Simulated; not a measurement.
# BeB2: a line through an energy map

One line of a two-coordinate grid on BeB2 (P6/mmm, No. 191; 3 atoms in the cell): strain +e along x and -e along y is varied, at strain +e along z and -e/2 along x and y = −11.0 %.

Method: DFT PBE+D3(BJ), scalar-relativistic, plane waves, PAW.

12 further runs of the same task are left out: 12 set aside as unsound or not needed.

## 1. The system as given

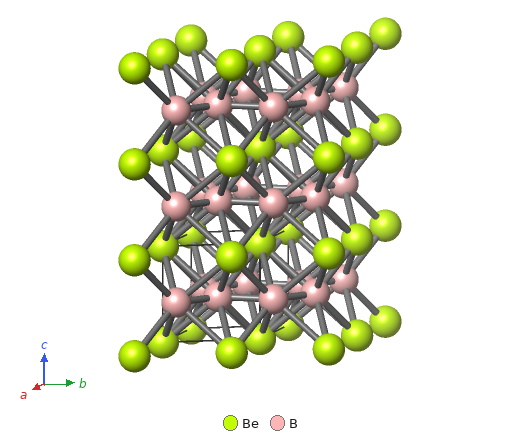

Start, viewed slightly off an axis; beryllium green, boron pink. 2×2×3 cells are drawn. Atoms on the faces are drawn again on the opposite ones.

As a file:

```
CELL_PARAMETERS angstrom
2.90512 0.00000 0.00000
-1.45256 2.51591 0.00000
0.00000 0.00000 2.82052
ATOMIC_POSITIONS crystal
Be 0.00000 0.00000 0.00000
B 0.33333 0.66667 0.50000
B 0.66667 0.33333 0.50000
```

It goes back to an entry of the Materials Project, which need not be the stable form.

It is the result of an earlier relaxation at this level (volume 6.87 Å³/atom; gap on the mesh: none (metal)).

## 2. The scan

The energy is mapped over two homogeneous strains (x along [1 0 0], y along [1 2 0], z along [0 0 1] of the conventional cell).

The axes are (1) strain +e along x and -e along y: 7 values from −11.0 %; (2) strain +e along z and -e/2 along x and y: 7 values from −11.0 %.

Nothing else is relaxed (fractional coordinates fixed). Energies count from the relaxed crystal. Points are written as (first, second).

## 3. Grid point (−11.0 %, −11.0 %)

File input.yaml:

```yaml
crystal:
  lattice:
    - [2.7453378411, 0.0, 0.0]
    - [-1.3726689206, 2.9310318984, 0.0]
    - [0.0, 0.0, 2.5102666099]
  atoms:
    - { symbol: Be, position: [0.0, 0.0, 0.0] }
    - { symbol: B, position: [0.3333333333, 0.6666666667, 0.5] }
    - { symbol: B, position: [0.6666666667, 0.3333333333, 0.5] }
basis:
  ecutwfc: 520.0
kpoints:
  mp_grid: { grid: [15, 15, 14] }
hamiltonian:
  xc: pbe
  dispersion: d3bj
scf:
  occupations: { method: gaussian, width: 0.15 }
output:
  forces: true
  stress: true
  eigenvalues: true
```

Launch:

```sh
$ dft run input.yaml --threads 1 --pin off --max-ram 2048MiB --backend cpu --events-out ev --progress --plain --runs-dir out
```

What it wrote, shortened:

```text
Warning: RAYON_NUM_THREADS=1 ignored (pool sized by the plan → 1); use --threads N
[...]
Pseudopotentials: kind: paw
Pseudopotential: Be, paw, valence charge 2, recommended cutoff 420 eV (normal), Be.paw
Pseudopotential: B, paw, valence charge 3, recommended cutoff 420 eV (normal), B.paw
Functional definition: PBE
[...]
Crystal: 3 atoms, lattice volume = 20.199 Å³
Basis set: ecut = 520 eV, 539 PW (Γ), exchange–correlation on 48×50×40 points (8 copies of the dense FFT grid, shifted against one another)
Bands: 8, of which v1, the nominal top of the filled ones, is band 4 counted from 1 (3 counted from 0)
Symmetry: 8 space group operations
Space group: Cmmm (ITA 65), of the structure as read, at distance tolerance 2.7e-5 Å
k-points: 512 of 3150
[...]
SCF iter   1: F=—  HF=-403.943911 eV  |F-HF|=—  |Δ(HF+E_count)|=         —  Δρ=2.89e-3  dr2=8.74e-4  ethr=1.77e-3  ⟨swp⟩=5.2  Hψ=29200  notcnv=0
[...]
SCF iter   6: F=-403.943891 eV  HF=-403.943891 eV  |F-HF|=4.81e-9  |Δ(HF+E_count)|=   3.72e-8  Δρ=4.28e-6  dr2=6.32e-9  ethr=1.25e-9  ⟨swp⟩=4.2  Hψ=12040  notcnv=0
[...]
SCF converged after 6 iterations
Free energy (F): -403.943891 eV
[...]
E sigma→0 (E₀):  -403.940405 eV
Entropy (-TS):   -0.006972 eV (-2.324 meV/atom)
Fermi energy:    11.118094 eV
[...]
--- Forces (eV/Å), atoms counted from 1 ---
  atom   1  Be     0.00000000     0.00000000     0.00000000
  atom   2  B      0.00000000    -0.01596169    -0.00000000
  atom   3  B     -0.00000000     0.01596169     0.00000000
[...]
--- Stress (GPa, compression-positive) ---
       32.022363       0.000000       0.000000
        0.000000     -59.647280       0.000000
        0.000000       0.000000      19.750568
  P = ⅓ Tr σ = -2.6248 GPa (-26.248 kbar)
--- Band table (eV; the first three rows and the last of 512) ---
  k-point 0: bands = ["-4.6419", "7.7945", "9.5366", "10.2987", "11.4221", "13.5290", "19.0032", "20.0446"]
[...]
```

Run time: 5.2 s. Hardware: 1 thread of Arm Neoverse V2, shared host; peak memory 0.39 GiB.

That is 363 meV/atom from the zero.

## 4. The run at (−7.3 %, −11.0 %)

input.yaml, as its differences from that of step 3:

```diff
@@ -2,4 +2,4 @@
   lattice:
-    - [2.7453378411, 0.0, 0.0]
-    - [-1.3726689206, 2.9310318984, 0.0]
+    - [2.8519557234, 0.0, 0.0]
+    - [-1.4259778617, 2.8386981038, 0.0]
     - [0.0, 0.0, 2.5102666099]
@@ -22 +22,5 @@
   eigenvalues: true
+  write_density: true
+  write_potential: true
+  elf: true
+  volumetric_format: npy
```

Launch:

```sh
$ dft run input.yaml --threads 1 --pin off --max-ram 2048MiB --backend cpu --events-out ev --progress --plain --runs-dir out
```

What it wrote, shortened:

```text
Warning: RAYON_NUM_THREADS=1 ignored (pool sized by the plan → 1); use --threads N
[...]
[... 4 set-up lines as earlier in the session ...]
[...]
Crystal: 3 atoms, lattice volume = 20.323 Å³
Basis set: ecut = 520 eV, 551 PW (Γ), exchange–correlation on 48×48×40 points (8 copies of the dense FFT grid, shifted against one another)
Bands: 8, of which v1, the nominal top of the filled ones, is band 4 counted from 1 (3 counted from 0)
[... 2 set-up lines as earlier in the session ...]
k-points: 512 of 3150
[...]
SCF iter   1: F=—  HF=-404.284515 eV  |F-HF|=—  |Δ(HF+E_count)|=         —  Δρ=3.03e-3  dr2=1.20e-3  ethr=1.77e-3  ⟨swp⟩=5.2  Hψ=29247  notcnv=0
[...]
SCF iter   6: F=-404.284334 eV  HF=-404.284334 eV  |F-HF|=1.02e-9  |Δ(HF+E_count)|=   7.94e-9  Δρ=2.10e-6  dr2=1.45e-9  ethr=2.55e-10  ⟨swp⟩=4.6  Hψ=19537  notcnv=0
[...]
SCF converged after 6 iterations
Free energy (F): -404.284334 eV
[...]
E sigma→0 (E₀):  -404.281335 eV
Entropy (-TS):   -0.005998 eV (-1.999 meV/atom)
Fermi energy:    11.224370 eV
[...]
--- Forces (eV/Å), atoms counted from 1 ---
  atom   1  Be     0.00000000     0.00000000     0.00000000
  atom   2  B      0.00000000    -0.04911313     0.00000000
  atom   3  B     -0.00000000     0.04911313    -0.00000000
[...]
--- Stress (GPa, compression-positive) ---
        9.665580      -0.000000       0.000000
       -0.000000     -57.732788       0.000000
        0.000000       0.000000      25.182040
  P = ⅓ Tr σ = -7.6284 GPa (-76.284 kbar)
--- Band table (eV; the first three rows and the last of 512) ---
  k-point 0: bands = ["-4.6567", "8.2803", "9.7204", "10.3982", "11.4468", "12.7688", "17.8365", "19.8622"]
[...]
```

It took 7.3 s on 1 thread of Arm Neoverse V2, shared host; peak memory 0.38 GiB.

Axes a, b and c in the maps are those of this run's conventional cell (a, b, c = 2.852, 5.677, 2.510 Å).

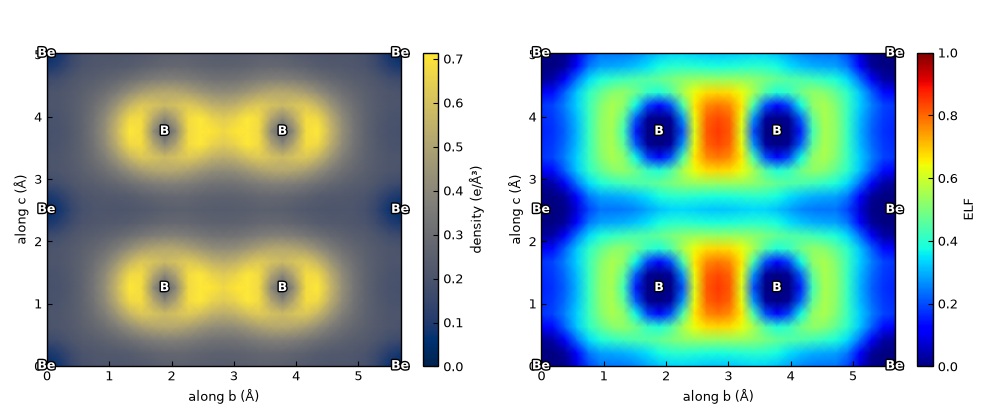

Density (left) and ELF (right) in a lattice plane of the grid's cell (edges 5.68 and 2.51 Å, at 0.000 of the third edge), which holds Be and B. Only atoms in the plane are labelled. Both are smooth fields of the valence electrons: close to the nuclei they are not physical.

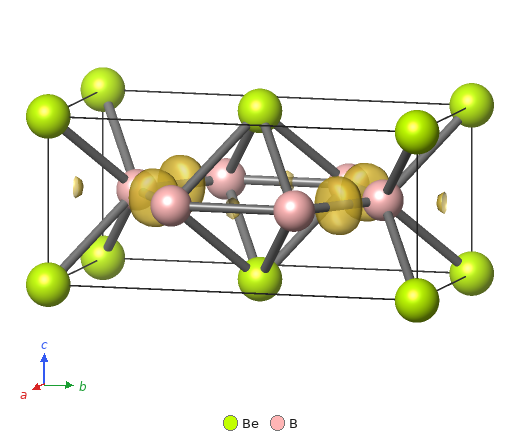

Surface of ELF = 0.84, drawn in one cell.

Maxima of ELF outside the ion cores: 0.90 on the B–B line, 0.7 Å from B.

On the map this point reads 250 meV/atom.

## 5. The run at (−3.7 %, −11.0 %)

input.yaml, as its differences from that of step 4:

```diff
@@ -2,4 +2,4 @@
   lattice:
-    - [2.8519557234, 0.0, 0.0]
-    - [-1.4259778617, 2.8386981038, 0.0]
+    - [2.9582830938, 0.0, 0.0]
+    - [-1.4791415469, 2.7466158999, 0.0]
     - [0.0, 0.0, 2.5102666099]
@@ -22,5 +22 @@
   eigenvalues: true
-  write_density: true
-  write_potential: true
-  elf: true
-  volumetric_format: npy
```

Launch:

```sh
$ dft run input.yaml --threads 1 --pin off --max-ram 2048MiB --backend cpu --events-out ev --progress --plain --runs-dir out
```

What it wrote, shortened:

```text
Warning: RAYON_NUM_THREADS=1 ignored (pool sized by the plan → 1); use --threads N
[...]
[... 4 set-up lines as earlier in the session ...]
[...]
Crystal: 3 atoms, lattice volume = 20.397 Å³
Basis set: ecut = 520 eV, 551 PW (Γ), exchange–correlation on 48×48×40 points (8 copies of the dense FFT grid, shifted against one another)
Bands: 8, of which v1, the nominal top of the filled ones, is band 4 counted from 1 (3 counted from 0)
[... 2 set-up lines as earlier in the session ...]
k-points: 512 of 3150
[...]
SCF iter   1: F=—  HF=-404.503482 eV  |F-HF|=—  |Δ(HF+E_count)|=         —  Δρ=3.83e-3  dr2=1.91e-3  ethr=1.77e-3  ⟨swp⟩=5.1  Hψ=29279  notcnv=0
[...]
SCF iter   6: F=-404.503050 eV  HF=-404.503050 eV  |F-HF|=1.29e-9  |Δ(HF+E_count)|=   1.31e-8  Δρ=2.49e-6  dr2=1.87e-9  ethr=4.17e-10  ⟨swp⟩=2.6  Hψ=15399  notcnv=0
[...]
SCF converged after 6 iterations
Free energy (F): -404.503050 eV
[...]
E sigma→0 (E₀):  -404.500982 eV
Entropy (-TS):   -0.004137 eV (-1.379 meV/atom)
Fermi energy:    11.284826 eV
[...]
--- Forces (eV/Å), atoms counted from 1 ---
  atom   1  Be     0.00000000     0.00000000     0.00000000
  atom   2  B      0.00000000     0.03682695    -0.00000000
  atom   3  B     -0.00000000    -0.03682695     0.00000000
[...]
--- Stress (GPa, compression-positive) ---
      -12.922924      -0.000000       0.000000
       -0.000000     -48.764149       0.000000
        0.000000       0.000000      29.012384
  P = ⅓ Tr σ = -10.8916 GPa (-108.916 kbar)
--- Band table (eV; the first three rows and the last of 512) ---
  k-point 0: bands = ["-4.6693", "8.6851", "9.2785", "11.1884", "11.4614", "12.1816", "16.9966", "19.6883"]
[...]
```

Wall time 5.8 s (1 thread of Arm Neoverse V2, shared host); peak memory 0.39 GiB.

Energy on the map's scale: 177 meV/atom.

## 6. Variant: xc pbesol, dr2_threshold 1.0e-09, ecutwfc left out

input.yaml, as its differences from that of step 5:

```diff
@@ -9,4 +9,2 @@
     - { symbol: B, position: [0.6666666667, 0.3333333333, 0.5] }
-basis:
-  ecutwfc: 520.0
 kpoints:
@@ -14,3 +12,3 @@
 hamiltonian:
-  xc: pbe
+  xc: pbesol
   dispersion: d3bj
@@ -18,5 +16,6 @@
   occupations: { method: gaussian, width: 0.15 }
+  convergence: { dr2_threshold: 1.0e-09 }
 output:
   forces: true
+  eigenvalues: true
   stress: true
-  eigenvalues: true
```

Launch:

```sh
$ dft run input.yaml --threads 1 --pin off --max-ram 2048MiB --backend cpu --events-out ev --progress --plain --runs-dir out
```

What it wrote, shortened:

```text
Warning: output.stress: scf.convergence.dr2_threshold = 1e-9 eV is looser than the 3e-10 eV advised for a printed stress (1e-10 eV for each atom of the cell: 3). What an SCF threshold leaves in a stress goes as its square root, and in the free energy as the threshold itself, and one [...]
Warning: RAYON_NUM_THREADS=1 ignored (pool sized by the plan → 1); use --threads N
[...]
[... 3 set-up lines as earlier in the session ...]
Functional definition: PBEsol
[...]
Crystal: 3 atoms, lattice volume = 20.397 Å³
Basis set: ecut = 420 eV, 401 PW (Γ), exchange–correlation on 40×48×36 points (8 copies of the dense FFT grid, shifted against one another)
Bands: 8, of which v1, the nominal top of the filled ones, is band 4 counted from 1 (3 counted from 0)
[... 2 set-up lines as earlier in the session ...]
k-points: 512 of 3150
[...]
SCF iter   1: F=—  HF=-395.452932 eV  |F-HF|=—  |Δ(HF+E_count)|=         —  Δρ=4.14e-3  dr2=2.14e-3  ethr=1.77e-3  ⟨swp⟩=5.2  Hψ=29046  notcnv=0
[...]
SCF iter   7: F=-395.452275 eV  HF=-395.452275 eV  |F-HF|=4.95e-12  |Δ(HF+E_count)|=   1.09e-9  Δρ=2.01e-7  dr2=8.74e-12  ethr=1.25e-11  ⟨swp⟩=4.6  Hψ=14122  notcnv=0
[...]
SCF converged after 7 iterations
Free energy (F): -395.452275 eV
[...]
E sigma→0 (E₀):  -395.450207 eV
Entropy (-TS):   -0.004137 eV (-1.379 meV/atom)
Fermi energy:    11.239290 eV
[...]
--- Forces (eV/Å), atoms counted from 1 ---
  atom   1  Be     0.00000000     0.00000000     0.00000000
  atom   2  B      0.00000000     0.04658404    -0.00000000
  atom   3  B     -0.00000000    -0.04658404     0.00000000
[...]
--- Stress (GPa, compression-positive) ---
      -12.653572      -0.000000       0.000000
       -0.000000     -48.659128       0.000000
        0.000000       0.000000      27.570998
  P = ⅓ Tr σ = -11.2472 GPa (-112.472 kbar)
--- Band table (eV; the first three rows and the last of 512) ---
  k-point 0: bands = ["-4.6892", "8.6579", "9.2579", "11.1377", "11.4245", "12.1375", "16.9772", "19.5858"]
[...]
```

It took 4.7 s on 1 thread of Arm Neoverse V2, shared host; peak memory 0.36 GiB.

| run | ending | energy change | pressure (GPa) | gap (eV) | force (eV/Å) | cycles | time |
| --- | --- | --- | --- | --- | --- | --- | --- |
| step 5 | converged | - | -10.9 | 0.00 | 0.04 | 6 | 5.8 s |
| variant | converged | not comparable | -11.2 | 0.00 | 0.05 | 7 | 4.7 s |

After a change of functional the difference of the totals has no physical meaning; the pressure goes from -10.9 to -11.2 GPa. The cutoff changed too.

## 7. Point (0.0 %, −11.0 %)

input.yaml, as its differences from that of step 5:

```diff
@@ -2,4 +2,4 @@
   lattice:
-    - [2.9582830938, 0.0, 0.0]
-    - [-1.4791415469, 2.7466158999, 0.0]
+    - [3.0649009761, 0.0, 0.0]
+    - [-1.532450488, 2.6542821054, 0.0]
     - [0.0, 0.0, 2.5102666099]
```

Launch:

```sh
$ dft run input.yaml --threads 1 --pin off --max-ram 2048MiB --backend cpu --events-out ev --progress --plain --runs-dir out
```

What it wrote, shortened:

```text
[...]
SCF converged after 6 iterations
Free energy (F): -404.577825 eV
[...]
E sigma→0 (E₀):  -404.575401 eV
Entropy (-TS):   -0.004848 eV (-1.616 meV/atom)
Fermi energy:    11.320540 eV
[...]
--- Forces (eV/Å), atoms counted from 1 ---
  atom   1  Be    -0.00000000     0.00000000     0.00000000
  atom   2  B     -0.00000000    -0.00000000     0.00000000
  atom   3  B     -0.00000000     0.00000000     0.00000000
[...]
--- Stress (GPa, compression-positive) ---
      -33.043145       0.000000       0.000000
        0.000000     -33.043145       0.000000
        0.000000       0.000000      30.215489
  P = ⅓ Tr σ = -11.9569 GPa (-119.569 kbar)
--- Band table (eV; the first three rows and the last of 216) ---
  k-point 0: bands = ["-4.6737", "8.9797", "8.9797", "11.4666", "11.7459", "11.7459", "16.6624", "19.6137"]
[...]
```

Wall time 2.2 s (1 thread of Arm Neoverse V2, shared host); peak memory 0.32 GiB.

On the map this point reads 152 meV/atom.

## 8. Point (3.7 %, −11.0 %)

input.yaml, as its differences from that of step 7:

```diff
@@ -2,4 +2,4 @@
   lattice:
-    - [3.0649009761, 0.0, 0.0]
-    - [-1.532450488, 2.6542821054, 0.0]
+    - [3.1715188584, 0.0, 0.0]
+    - [-1.5857594292, 2.5619483108, 0.0]
     - [0.0, 0.0, 2.5102666099]
```

Launch:

```sh
$ dft run input.yaml --threads 1 --pin off --max-ram 2048MiB --backend cpu --events-out ev --progress --plain --runs-dir out
```

What it wrote, shortened:

```text
Warning: RAYON_NUM_THREADS=1 ignored (pool sized by the plan → 1); use --threads N
[...]
[... 4 set-up lines as earlier in the session ...]
[...]
Crystal: 3 atoms, lattice volume = 20.397 Å³
Basis set: ecut = 520 eV, 545 PW (Γ), exchange–correlation on 48×48×40 points (8 copies of the dense FFT grid, shifted against one another)
Bands: 8, of which v1, the nominal top of the filled ones, is band 4 counted from 1 (3 counted from 0)
[... 2 set-up lines as earlier in the session ...]
k-points: 512 of 3150
[...]
SCF iter   1: F=—  HF=-404.507536 eV  |F-HF|=—  |Δ(HF+E_count)|=         —  Δρ=3.80e-3  dr2=1.78e-3  ethr=1.77e-3  ⟨swp⟩=5.1  Hψ=29326  notcnv=0
[...]
SCF iter   6: F=-404.507207 eV  HF=-404.507207 eV  |F-HF|=1.69e-9  |Δ(HF+E_count)|=   1.65e-8  Δρ=2.81e-6  dr2=2.44e-9  ethr=5.26e-10  ⟨swp⟩=2.6  Hψ=15316  notcnv=0
[...]
SCF converged after 6 iterations
Free energy (F): -404.507207 eV
[...]
E sigma→0 (E₀):  -404.504736 eV
Entropy (-TS):   -0.004943 eV (-1.648 meV/atom)
Fermi energy:    11.238193 eV
[...]
--- Forces (eV/Å), atoms counted from 1 ---
  atom   1  Be     0.00000000     0.00000000     0.00000000
  atom   2  B      0.00000000    -0.19278968     0.00000000
  atom   3  B      0.00000000     0.19278968     0.00000000
[...]
--- Stress (GPa, compression-positive) ---
      -44.916734       0.000000       0.000000
        0.000000     -13.127852       0.000000
        0.000000       0.000000      26.617785
  P = ⅓ Tr σ = -10.4756 GPa (-104.756 kbar)
--- Band table (eV; the first three rows and the last of 512) ---
  k-point 0: bands = ["-4.6697", "8.8163", "9.1357", "11.4488", "11.4591", "11.8855", "17.0319", "19.6919"]
[...]
```

Run time: 5.6 s. Hardware: 1 thread of Arm Neoverse V2, shared host; peak memory 0.39 GiB.

That is 176 meV/atom from the zero.

## 9. Point (7.3 %, −11.0 %)

input.yaml, as its differences from that of step 8:

```diff
@@ -2,4 +2,4 @@
   lattice:
-    - [3.1715188584, 0.0, 0.0]
-    - [-1.5857594292, 2.5619483108, 0.0]
+    - [3.2778462287, 0.0, 0.0]
+    - [-1.6389231144, 2.469866107, 0.0]
     - [0.0, 0.0, 2.5102666099]
```

Launch:

```sh
$ dft run input.yaml --threads 1 --pin off --max-ram 2048MiB --backend cpu --events-out ev --progress --plain --runs-dir out
```

What it wrote, shortened:

```text
[...]
SCF converged after 6 iterations
Free energy (F): -404.324440 eV
[...]
E sigma→0 (E₀):  -404.322252 eV
Entropy (-TS):   -0.004376 eV (-1.459 meV/atom)
Fermi energy:    11.070165 eV
[...]
--- Forces (eV/Å), atoms counted from 1 ---
  atom   1  Be     0.00000000     0.00000000     0.00000000
  atom   2  B      0.00000000    -0.62446440     0.00000000
  atom   3  B     -0.00000000     0.62446440     0.00000000
[...]
--- Stress (GPa, compression-positive) ---
      -47.286031      -0.000000       0.000000
       -0.000000      10.894291       0.000000
        0.000000       0.000000      18.594329
  P = ⅓ Tr σ = -5.9325 GPa (-59.325 kbar)
--- Band table (eV; the first three rows and the last of 512) ---
  k-point 0: bands = ["-4.6558", "8.7825", "9.1522", "11.2815", "11.4360", "11.6726", "18.0561", "19.8756"]
[...]
```

Run time: 5.8 s. Hardware: 1 thread of Arm Neoverse V2, shared host; peak memory 0.39 GiB.

Energy on the map's scale: 237 meV/atom.

## 10. Grid point (11.0 %, −11.0 %)

input.yaml, as its differences from that of step 9:

```diff
@@ -2,4 +2,4 @@
   lattice:
-    - [3.2778462287, 0.0, 0.0]
-    - [-1.6389231144, 2.469866107, 0.0]
+    - [3.384464111, 0.0, 0.0]
+    - [-1.6922320555, 2.3775323124, 0.0]
     - [0.0, 0.0, 2.5102666099]
```

Launch:

```sh
$ dft run input.yaml --threads 1 --pin off --max-ram 2048MiB --backend cpu --events-out ev --progress --plain --runs-dir out
```

What it wrote, shortened:

```text
[...]
SCF converged after 6 iterations
Free energy (F): -404.009961 eV
[...]
E sigma→0 (E₀):  -404.008120 eV
Entropy (-TS):   -0.003681 eV (-1.227 meV/atom)
Fermi energy:    10.892686 eV
[...]
--- Forces (eV/Å), atoms counted from 1 ---
  atom   1  Be     0.00000000    -0.00000000     0.00000000
  atom   2  B      0.00000000    -1.33745582    -0.00000000
  atom   3  B      0.00000000     1.33745582     0.00000000
[...]
--- Stress (GPa, compression-positive) ---
      -47.160722       0.000000       0.000000
        0.000000      40.493668       0.000000
        0.000000       0.000000      11.166829
  P = ⅓ Tr σ = 1.4999 GPa (14.999 kbar)
--- Band table (eV; the first three rows and the last of 512) ---
  k-point 0: bands = ["-4.6301", "8.8752", "9.0588", "11.2369", "11.3141", "11.3959", "19.5560", "20.0637"]
[...]
```

Wall time 7.7 s (1 thread of Arm Neoverse V2, shared host); peak memory 0.39 GiB.

Energy on the map's scale: 341 meV/atom.

## 11. What came out

```
strain +e along x and -e along y (%)  step  energy (meV/atom)  slope (meV/atom per %)  pressure (GPa)  largest force on an atom (eV/Å)
                               −11.0     3                363                     −36            −2.6                             0.02
                                −7.3     4                250                     −26            −7.6                             0.05
                                −3.7     5                177                     −14           −10.9                             0.04
                                 0.0     7                152                       0           −12.0                             0.00
                                 3.7     8                176                      12           −10.5                             0.19
                                 7.3     9                237                      22            −5.9                             0.62
                                11.0    10                341                      35             1.5                             1.34
```

Energies count from the relaxed crystal. Slopes come from the forces (and the stress, where the cell changes), not from differences of energies.

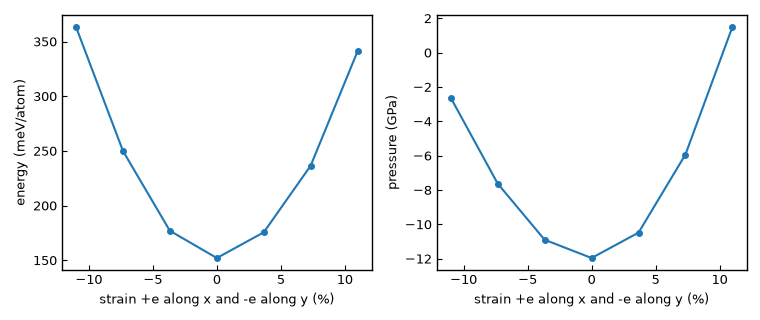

Energy and pressure along the line.

| run | outcome |
| --- | --- |
| step 6, run with xc pbesol, dr2_threshold 1.0e-09, ecutwfc left out (against step 5) | converged; the pressure goes from -10.9 to -11.2 GPa |

What this shows: Along the line the energy is lowest at 0.0 %, 152 meV/atom from the zero. Energies and slopes round the minimum, fitted together, put the minimum at 0.00 %, with a curvature of about 3.7 meV/atom per %². Divided by the reference volume, that is a stiffness of about 870 GPa for this pattern of strain, with the ions clamped. The highest point computed, at −11.0 %, lies 211 meV/atom above the lowest. This is one cut through a surface in two coordinates; the map's lowest point lies off it.
